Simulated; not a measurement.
# Run report: Ni3N, single-point calculation

- system: Ni3N (P6₃22, 8 atoms in the cell)
- method: DFT, PBE, plane waves, PAW, no spin polarisation

The structure derives from a Materials Project entry.

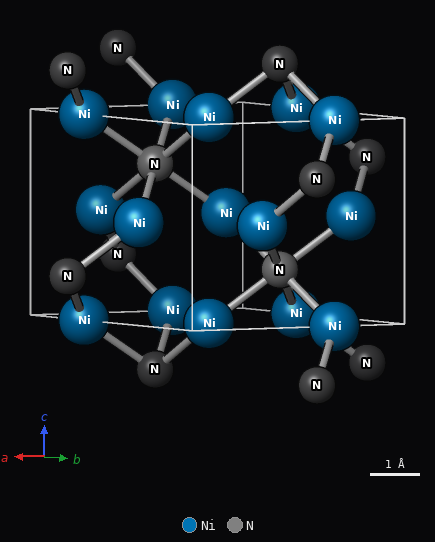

**Figure 1.** The input geometry (ball-and-stick view of the cell of the calculation, seen at an oblique angle; neighbours outside the cell are drawn fainter). Near neighbours in the crystal (not all of them lie inside the picture): Ni has 2 N at 1.88 Å; N has 6 Ni at 1.88 Å.

### The input
```yaml
crystal:
  lattice:
    - [4.6177200497, 0.0, 0.0]
    - [-2.3088600249, 3.9990628706, 0.0]
    - [0.0, 0.0, 4.3109216532]
  atoms:
    - { symbol: Ni, position: [0.0, 0.669321593, 0.5] }
    - { symbol: Ni, position: [0.0, 0.330678407, 0.0] }
    - { symbol: Ni, position: [0.669321593, 0.669321593, 0.0] }
    - { symbol: Ni, position: [0.669321593, 0.0, 0.5] }
    - { symbol: Ni, position: [0.330678407, 0.330678407, 0.5] }
    - { symbol: Ni, position: [0.330678407, 0.0, 0.0] }
    - { symbol: "N", position: [0.6666666667, 0.3333333333, 0.75] }
    - { symbol: "N", position: [0.3333333333, 0.6666666667, 0.25] }
basis:
  ecutwfc: 420
kpoints:
  mp_grid: { grid: [6, 6, 4] }
  band_path:
    path:
      - [[0.0, 0.0, 0.0], [0.5, 0.0, 0.0], [0.33333333, 0.33333333, 0.0], [0.0, 0.0, 0.0], [0.0, 0.0, 0.5], [0.5, 0.0, 0.5], [0.33333333, 0.33333333, 0.5], [0.0, 0.0, 0.5]]
      - [[0.5, 0.0, 0.5], [0.5, 0.0, 0.0]]
      - [[0.33333333, 0.33333333, 0.5], [0.33333333, 0.33333333, 0.0]]
    npoints: 14
hamiltonian:
  xc: pbe
scf:
  occupations: { method: fermi_dirac, width: 0.15 }
  n_extra_bands: 20
output:
  forces: true
  stress: true
  eigenvalues: true
  populations: true
  dos: { projected: true, de: 0.02, nscf_kmesh: { grid: [9, 9, 6] } }
  bader: true
  write_density: true
  write_potential: true
  elf: true
  volumetric_format: npy
```

Command:
```bash
dft run input.yaml --threads 1 --pin off --max-ram 2560MiB --backend cpu --events-out ev --progress --plain --runs-dir out
```

### Output
```
scf.n_extra_bands = 20 over 59 filled bands (N_el = 118.0): the run solves 79 bands
Engine: dft, aarch64-unknown-linux-gnu
Pseudopotentials: kind: paw
Pseudopotential: Ni, paw, valence charge 18, recommended cutoff 420 eV (normal), Ni.paw
Pseudopotential: N, paw, valence charge 5, recommended cutoff 420 eV (normal), N.paw
Functional definition: PBE
  parameter kappa = 0.804
  parameter beta = 0.06672455060314922
  exchange = pbe_x(kappa = kappa, mu = beta*pi^2/3)
  correlation = pbe_c(beta = beta)
Crystal: 8 atoms, lattice volume = 79.608 Å³
Basis set: ecut = 420 eV, 1557 PW (Γ), exchange–correlation on 64×64×60 points (8 copies of the dense FFT grid, shifted against one another)
Bands: 79, of which v1, the nominal top of the filled ones, is band 59 counted from 1 (58 counted from 0)
Symmetry: 12 space group operations
Space group: P6322 (ITA 182), of the structure as read, at distance tolerance 4.3e-5 Å
k-points: 21 of 144 (time reversal used)
Non-local potential: Ni, projectors of the file, l = 0: 3, l = 1: 2, l = 2: 3, l = 3: 1
Non-local potential: N, projectors of the file, l = 0: 2, l = 1: 2, l = 2: 1
PAW form: soft (Blöchl's): semilocal exchange-correlation on the pseudo side does not see the compensation charge
PAW one-centre angular grid: Ni, 590 points (default); XC on 64 Gauss nodes
PAW one-centre angular grid: N, 110 points (default); XC on 64 Gauss nodes
Initial density: superposition of atomic densities (neutral atoms: chi_scale 0, normalization atom), corrected by the library's trained network
Initial wavefunctions: pseudopotential atomic-orbital guess
Functional: x = pbe(κ = 0.804, μ = 0.2195149727645171), c = pbe(β = 0.06672455060314922)
SCF iter   1: F=—  HF=-35806.162427 eV  |F-HF|=—  |Δ(HF+E_count)|=         —  Δρ=1.19e-2  dr2=2.54e-2  ethr=1.77e-3  ⟨swp⟩=5.0  Hψ=5374  notcnv=0  defer=134
preconditioner: auto → Kerker (q_TF=auto, 2.913 Å⁻¹)  [metal: Δε(μ)=0.010 eV  Ē_g=11.639 eV  σ=0.150 eV  W_gap=0.02  n_scr=26 (ndim 8)  ℏωp=34.8 eV  f_vac=0.000  D(μ)=5.25/eV (n_scr^D=58)]
SCF iter   2: F=—  HF=-35806.153668 eV  |F-HF|=—  |Δ(HF+E_count)|=   8.76e-3  Δρ=4.96e-3  dr2=6.06e-3  ethr=2.15e-5  ⟨swp⟩=2.0  Hψ=2899  notcnv=0  defer=132
SCF iter   3: F=—  HF=-35806.152202 eV  |F-HF|=—  |Δ(HF+E_count)|=   1.47e-3  Δρ=9.44e-4  dr2=4.83e-4  ethr=5.14e-6  ⟨swp⟩=1.9  Hψ=1790  notcnv=0  defer=132
SCF iter   4: F=—  HF=-35806.152207 eV  |F-HF|=—  |Δ(HF+E_count)|=   5.96e-6  Δρ=4.20e-4  dr2=7.88e-5  ethr=4.10e-7  ⟨swp⟩=2.2  Hψ=2437  notcnv=0  defer=132
SCF iter   5: F=—  HF=-35806.152170 eV  |F-HF|=—  |Δ(HF+E_count)|=   3.71e-5  Δρ=1.05e-4  dr2=6.11e-6  ethr=6.67e-8  ⟨swp⟩=2.1  Hψ=2287  notcnv=0  defer=132
SCF iter   6: F=—  HF=-35806.152169 eV  |F-HF|=—  |Δ(HF+E_count)|=   1.02e-6  Δρ=2.75e-5  dr2=3.76e-7  ethr=5.17e-9  ⟨swp⟩=2.2  Hψ=2300  notcnv=0  defer=132
SCF iter   7: F=-35806.152169 eV  HF=-35806.152169 eV  |F-HF|=7.05e-9  |Δ(HF+E_count)|=   6.38e-8  Δρ=5.84e-6  dr2=2.28e-8  ethr=8.47e-11  ⟨swp⟩=14.3  Hψ=13393  notcnv=0
SCF 1 converged in 7 iterations: F = -35806.152169 eV  dr2 = 2.28e-8
  greatest PAW one-centre occupation: 1.001 electrons in one spin orbital (limit 2), on the Ni atom at site 0 (counted from 0), in its partial waves of l = 1
```

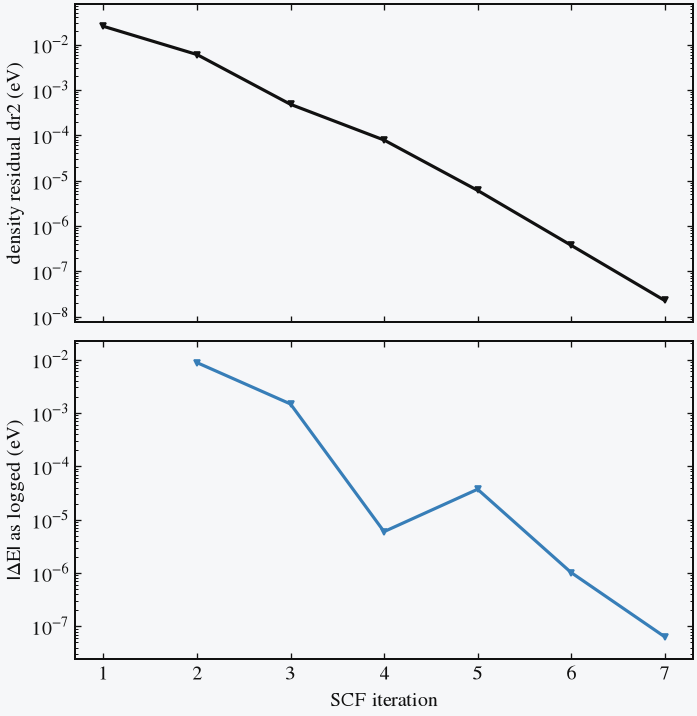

**Figure 2.** Convergence of the self-consistent field: density residual dr2 and size of the energy change against the SCF iteration. The residual falls at every step.

```
NSCF: frozen V_eff on 129 k-points
NSCF: frozen V_eff on 48 k-points
SCF converged after 7 iterations
Free energy (F): -35806.152169 eV
Harris-Foulkes:  -35806.152169 eV  (|F-HF|=7.05e-9)
Internal energy: -35805.731529 eV  (E = F + TS)
E sigma→0 (E₀):  -35805.941849 eV
Entropy (-TS):   -0.420641 eV (-52.580 meV/atom)
Fermi energy:    16.988017 eV
--- Per-component energies (eV) ---
  E_band       = -1793.136176
  E_kinetic    = 1955.365315
  E_local      = -22092.139999  (includes V_loc(G=0)·N_el)
  E_nonlocal   = 3927.105443
  E_hartree    = 9219.230317
  E_xc         = -626.020987
  E_vxc        = -805.212368  (∫ρ·V_xc dr)
  E_paw        = -10047.837071  (= ΣΔE_a)
  E_vpaw       = -3216.731939  (= ΣTr[D̂ρ^β])
  E_aug_tail   = 0.002934  (compensation charges beyond the density's cutoff)
  E_ewald      = -18141.437480
  E_smearing   = -0.420641  (= −TS)
  E_closure    = 0.000000  (closes the sum)
  Σ components = -35806.152169   (vs F -35806.152169, Δ=0.00e0)
--- Forces (eV/Å), atoms counted from 1 ---
  atom   1  Ni    -0.00001143     0.00001980    -0.00000000
  atom   2  Ni     0.00001143    -0.00001980    -0.00000000
  atom   3  Ni     0.00001143     0.00001980     0.00000000
  atom   4  Ni     0.00002287     0.00000000    -0.00000000
  atom   5  Ni    -0.00001143    -0.00001980    -0.00000000
  atom   6  Ni    -0.00002287    -0.00000000     0.00000000
  atom   7  N     -0.00000000     0.00000000    -0.00000000
  atom   8  N      0.00000000     0.00000000     0.00000000
  max |Σ_I F_I| component: 6.01e-17 eV/Å
--- Stress (GPa, compression-positive) ---
       -0.000351      -0.000000       0.000000
       -0.000000      -0.000351      -0.000000
        0.000000      -0.000000       0.000019
  P = ⅓ Tr σ = -0.0002 GPa (-0.002 kbar)
--- Band table (eV; the first three rows and the last of 21) ---
  k-point 0: bands = ["-86.4036", "-86.3887", "-86.3862", "-86.3862", "-86.3858", "-86.3858", "-47.2972", "-47.2382", "-47.2382", "-47.2329", "-47.2329", "-47.2248", "-46.6987", "-46.6646", "-46.6551", "-46.6551", "-46.6463", "-46.6463", "-46.5571", "-46.5021", "-46.5021", "-46.4957", "-46.4957", "-46.4762", "-0.6004", "0.6115", "9.1363", "9.9186", "9.9186", "9.9915", "9.9915", "10.7850", "11.0920", "13.5984", "13.5984", "13.7713", "13.8799", "13.9900", "13.9900", "14.3430", "14.7191", "14.7857", "14.8470", "14.8470", "14.9127", "14.9127", "15.1726", "15.1726", "15.3956", "15.3956", "15.8598", "15.9183", "15.9183", "16.1819", "16.1819", "16.2283", "16.7811", "16.7811", "17.3346", "17.6705", "17.6850", "17.6850", "18.0598", "18.3207", "22.2337", "22.2337", "22.5340", "23.7516", "24.6042", "24.6042", "27.1866", "27.6671", "27.6671", "28.2010", "28.2010", "30.4735", "30.4735", "30.7365", "31.0216"]
  k-point 1: bands = ["-86.4014", "-86.3909", "-86.3863", "-86.3861", "-86.3860", "-86.3858", "-47.2864", "-47.2558", "-47.2522", "-47.2352", "-47.2193", "-47.2154", "-46.6937", "-46.6696", "-46.6583", "-46.6529", "-46.6512", "-46.6442", "-46.5456", "-46.5128", "-46.5076", "-46.4884", "-46.4871", "-46.4832", "-0.4167", "0.4447", "9.1371", "9.5398", "9.5890", "9.9680", "10.3616", "10.4230", "12.0386", "13.6456", "13.8026", "13.9186", "14.0278", "14.0423", "14.0797", "14.2948", "14.4533", "14.5121", "14.6713", "14.6805", "14.7203", "14.9782", "15.3415", "15.4441", "15.4486", "15.6842", "15.6973", "15.7988", "15.8849", "15.9998", "16.1084", "16.1229", "16.5399", "16.9951", "17.1009", "17.2090", "17.5914", "18.0808", "18.2305", "19.1360", "21.0756", "22.6030", "22.7681", "23.2599", "23.5844", "24.1254", "26.8204", "26.9107", "28.2930", "28.4554", "29.3546", "30.4461", "30.8260", "31.8021", "32.3554"]
  k-point 2: bands = ["-86.3962", "-86.3962", "-86.3862", "-86.3862", "-86.3858", "-86.3858", "-47.2618", "-47.2618", "-47.2606", "-47.2606", "-47.2099", "-47.2099", "-46.6816", "-46.6816", "-46.6584", "-46.6584", "-46.6470", "-46.6470", "-46.5173", "-46.5173", "-46.5141", "-46.5141", "-46.4789", "-46.4789", "0.0223", "0.0223", "9.3437", "9.3437", "9.4157", "9.4157", "10.5847", "10.5847", "13.1339", "13.1339", "13.9757", "13.9757", "14.1733", "14.1733", "14.2509", "14.2509", "14.4311", "14.4311", "14.4906", "14.4906", "14.7034", "14.7034", "15.5267", "15.5267", "15.5276", "15.5276", "15.7641", "15.7641", "15.8634", "15.8634", "16.0090", "16.0090", "16.4672", "16.4672", "17.4043", "17.4043", "17.9207", "17.9207", "18.7709", "18.7709", "21.0627", "21.0627", "22.9341", "22.9341", "24.3743", "24.3743", "26.7197", "26.7197", "27.9962", "27.9962", "28.7941", "28.7941", "33.7663", "33.7663", "34.9409"]
  k-point 20: bands = ["-86.3896", "-86.3896", "-86.3895", "-86.3895", "-86.3891", "-86.3891", "-47.2771", "-47.2771", "-47.2284", "-47.2284", "-47.2262", "-47.2262", "-46.6844", "-46.6844", "-46.6526", "-46.6526", "-46.6481", "-46.6481", "-46.5288", "-46.5288", "-46.4957", "-46.4957", "-46.4883", "-46.4883", "0.1072", "0.1072", "9.1373", "9.1373", "9.5790", "9.5790", "10.4125", "10.4125", "13.3548", "13.3548", "13.4932", "13.4932", "13.9373", "13.9373", "13.9603", "13.9603", "14.2057", "14.2057", "15.0155", "15.0155", "15.2827", "15.2827", "15.3219", "15.3219", "15.6623", "15.6623", "15.6864", "15.6864", "15.8146", "15.8146", "16.1419", "16.1419", "16.3021", "16.3021", "16.4461", "16.4461", "18.0740", "18.0740", "19.5408", "19.5408", "20.9601", "20.9601", "22.4151", "22.4151", "27.0174", "27.0174", "27.2414", "27.2414", "28.3396", "28.3396", "31.6621", "31.6621", "32.0104", "32.0104", "32.7586"]
--- Löwdin populations: 8 sites ---
  site symbol       q [e]
     0     Ni     17.5327
     1     Ni     17.5327
     2     Ni     17.5327
     3     Ni     17.5327
     4     Ni     17.5327
     5     Ni     17.5327
     6      N      5.8180
     7      N      5.8180
  spilling = 0.009896 (of n_electrons = 118.000000)
--- Bader charges: 8 sites ---
  site symbol  charge [e]  shift [e]
     0     Ni      0.3723     0.0057
     1     Ni      0.3723     0.0057
     2     Ni      0.3723     0.0057
     3     Ni      0.3722     0.0057
     4     Ni      0.3723     0.0057
     5     Ni      0.3722     0.0057
     6      N     -1.1168     0.0171
     7      N     -1.1168     0.0171
  estimated error of the sums over rays = 3.1e-4 e
```

### File bader_charges.tsv
```
# site	symbol	x_ang	y_ang	z_ang	partial_charge_e	electrons	volume_ang3	relative_density_drop	shared_charge_e	partial_wave_shift_e
# quadrature_error_electrons = 3.1e-4
0	Ni	-1.5454	2.6767	2.1555	0.37225	27.62775	10.69	-	0.37225	0.00569
1	Ni	-0.7635	1.3224	0.0000	0.37225	27.62775	10.69	-	0.37225	0.00569
2	Ni	1.5454	2.6767	0.0000	0.37226	27.62774	10.69	-	0.37226	0.00568
3	Ni	3.0907	0.0000	2.1555	0.37225	27.62775	10.69	-	0.37225	0.00569
4	Ni	0.7635	1.3224	2.1555	0.37226	27.62774	10.69	-	0.37226	0.00568
5	Ni	1.5270	0.0000	0.0000	0.37224	27.62776	10.69	-	0.37224	0.00569
6	N	2.3089	1.3330	3.2332	-1.11675	8.11675	7.75	-	-1.11675	0.01706
7	N	0.0000	2.6660	1.0777	-1.11676	8.11676	7.75	-	-1.11676	0.01706
```

### Key numbers

```csv
quantity,value
outcome,converged
space group (tolerance 0.01 Å),P6₃22 (182)
electrons treated,118
free energy,−35806.1522 eV
Fermi energy,16.988 eV
gap on the k-point mesh,none (metallic)
pressure,0.00 GPa
largest force (length of the vector),under 0.001 eV/Å
hardware,"1 thread of Arm Neoverse N1, 98 GiB of memory available, shared host"
wall time,5.6 min
peak memory,0.62 GiB
```

### Remarks

These settings are looser than, or depart from, a standard set-up, so the numbers are not reference values for this system. Results for this metal are sensitive to the k-point mesh. The run has no spin polarisation, so a magnetic state may lie lower.
